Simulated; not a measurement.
## Run report: Si3N2H10OF, single-point calculation

- system: Si3N2H10OF, multiplicity 2
- method: UKS PBE0-D4/def2-TZVPP

The geometry is the reactant side of a reaction. The reaction was set up to form Si1–F8 and N2–H7 and to break Si1–N2 and H7–F8 (atoms counted from 1 in the order of the input); sticks are drawn by distance alone. The geometry comes from this level: PBE0-D4/def2-TZVP.

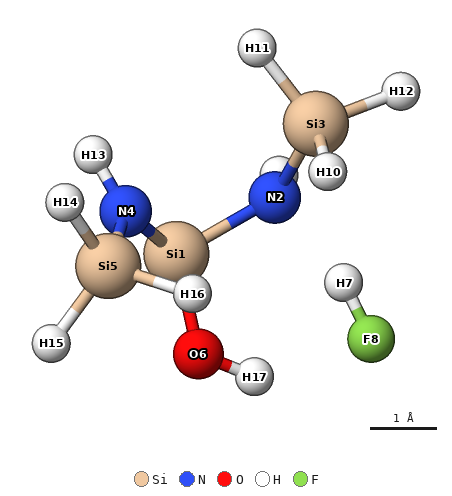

The structure as given in the input (ball-and-stick view, seen at a tilt; atoms are numbered from 1 in the order of the input). Bond lengths as drawn: F–H 0.96 Å, H–N 1.01 Å, H–O 0.97 Å, H–Si 1.48 to 1.49 Å, N–Si 1.71 to 1.77 Å and O–Si 1.64 Å.

### Summary

- outcome: converged
- total energy: −31529.3703 eV
- mean-field energy: −31528.9268 eV
- dispersion energy: −0.4435 eV
- ⟨S²⟩: 0.752
- SCF solution under orbital rotations: stable
- HOMO (either spin): −6.01 eV
- LUMO (either spin): −2.22 eV
- hardware: 4 CPU threads and a GPU, shared host
- wall time: 9 s (CPU time 11 s)
- peak memory: 0.97 GiB

### Input file
```yaml
crystal:
  periodic: [false, false, false]
  atoms:
    - {symbol: Si, position_ang: [-1.138695, -0.752468, -0.026699]}
    - {symbol: N, position_ang: [-0.131109, -0.728304, -1.483934]}
    - {symbol: Si, position_ang: [0.872145, 0.678204, -1.823833]}
    - {symbol: N, position_ang: [-1.179205, 0.798215, 0.700420]}
    - {symbol: Si, position_ang: [-0.532130, 1.197404, 2.270150]}
    - {symbol: O, position_ang: [-0.425912, -1.682979, 1.114886]}
    - {symbol: H, position_ang: [0.893747, -2.014335, -1.132317]}
    - {symbol: F, position_ang: [1.355301, -2.770439, -0.753767]}
    - {symbol: H, position_ang: [-0.605748, -1.091359, -2.303198]}
    - {symbol: H, position_ang: [1.768425, 0.888281, -0.665617]}
    - {symbol: H, position_ang: [0.067988, 1.904090, -2.068368]}
    - {symbol: H, position_ang: [1.658724, 0.376381, -3.046596]}
    - {symbol: H, position_ang: [-1.770828, 1.498444, 0.277930]}
    - {symbol: H, position_ang: [-0.761935, 2.655646, 2.450060]}
    - {symbol: H, position_ang: [-1.204522, 0.466374, 3.372807]}
    - {symbol: H, position_ang: [0.922857, 0.915264, 2.319239]}
    - {symbol: H, position_ang: [0.211098, -2.338317, 0.798836]}
basis:
  gaussian: {orbitals: def2-TZVPP}
magnetization: {spin_polarized: true, initial_magnetization: 1}
hamiltonian: {xc: pbe0, dispersion: d4}
output: {orbitals: {seedname: orbitals}}
```

Launch command:
```bash
dft run in.yaml --threads 4 --pin off --events-out ev --progress --plain --max-ram 66560MiB --backend cuda --devices 0, --max-vram 37GiB
```

### Output
```
Functional definition: PBE0
  name "PBE0"
  cite "Adamo & Barone, J. Chem. Phys. 110, 6158 (1999) doi:10.1063/1.478522"
  cite "Perdew, Burke & Ernzerhof, Phys. Rev. Lett. 77, 3865 (1996) doi:10.1103/PhysRevLett.77.3865"
  parent pbe
  parameter a = 0.25
  parameter kappa = 0.804
  parameter beta = 0.06672455060314922
  exchange = (1 - a)*pbe_x(kappa = kappa, mu = beta*pi^2/3) + a*exact_x
  correlation = pbe_c(beta = beta)
2080 factors; their error is unknown
mean field evaluation 1: about -31513.9009 eV, gradient 6.6e1 eV
mean field evaluation 2: about -31492.1411 eV, gradient 9.6e1 eV
mean field evaluation 4: about -31528.7563 eV, gradient 5.6e0 eV
mean field evaluation 8: about -31528.8559 eV, gradient 1.5e-1 eV
mean field evaluation 16: about -31528.9268 eV, gradient 4.8e-4 eV
mean field -31528.92676534 eV, -1158.6666875522 hartree, gradient 2.8e-5 eV, S^2 0.751913; 0 other end points of the search recorded, 0 dependent functions left out
reference -31528.92680648 eV, -1158.6666890639 hartree; 42, 41 occupied and 348, 349 virtual orbitals, 2080 factors
Total energy: -31529.37034007 eV, -1158.6829886226 hartree
```

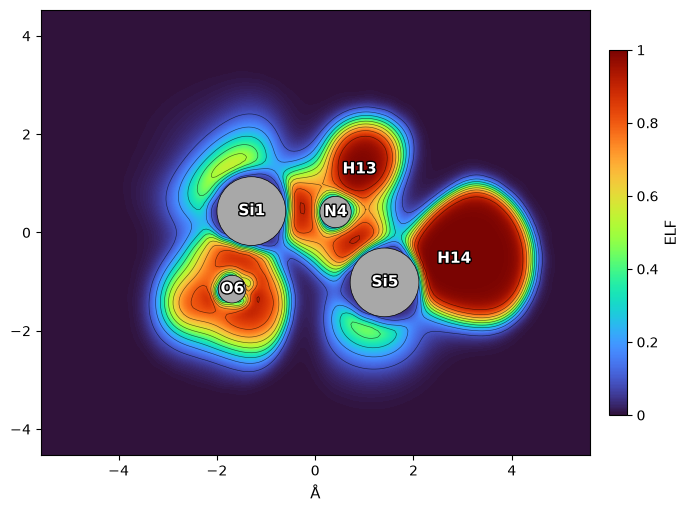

Electron localisation function on the plane of atoms Si1, N4 and Si5. Grey discs, where drawn, cover atomic cores. The section cuts through Si, N, O and H sites. Si–O (1.64 Å): the ELF peaks at about 0.85 between the atoms (a shared but strongly polarised pair). Si–N (1.74 Å): the ELF peaks at about 0.90 between the atoms (a polar covalent bond). N–H (1.01 Å): the ELF climbs to about 1 towards the hydrogen, as it does in any bond to H; a covalent bond by its length.

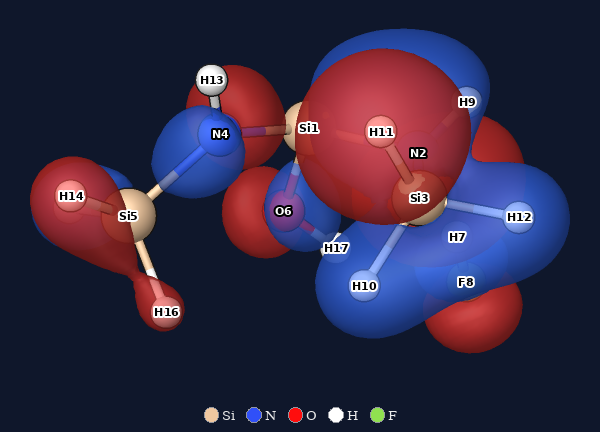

The HOMO−1 (β) at ±0.06 Å⁻³ᐟ² (blue and red are the two phases), seen from the side. It lies mainly on N2 (40 %), Si3 (15 %) and H11 (15 %). Its energy is −8.74 eV.

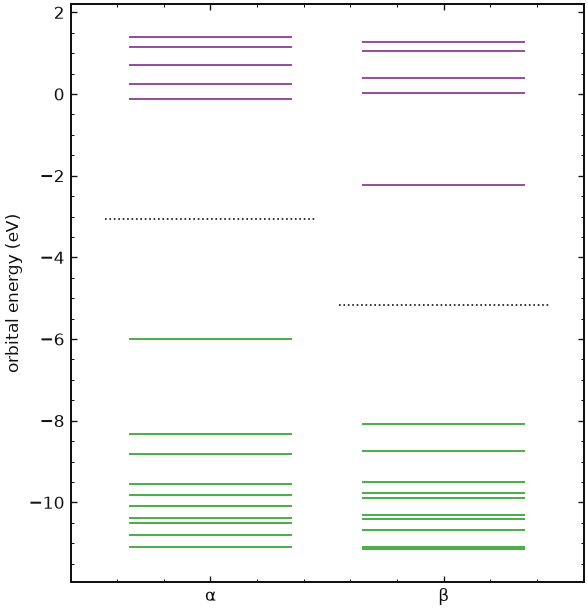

Orbital energies near the frontier for α and β spins; the dotted line parts filled from empty levels, and levels within 0.02 eV of each other stand side by side. α: highest filled −6.01 eV, lowest empty −0.11 eV, 5.90 eV apart; β: highest filled −8.09 eV, lowest empty −2.22 eV, 5.87 eV apart.

Hardware used: one NVIDIA H100 GPU, with 4 threads of AMD EPYC 7R13. The machine and GPU were shared, and the program was a development build.
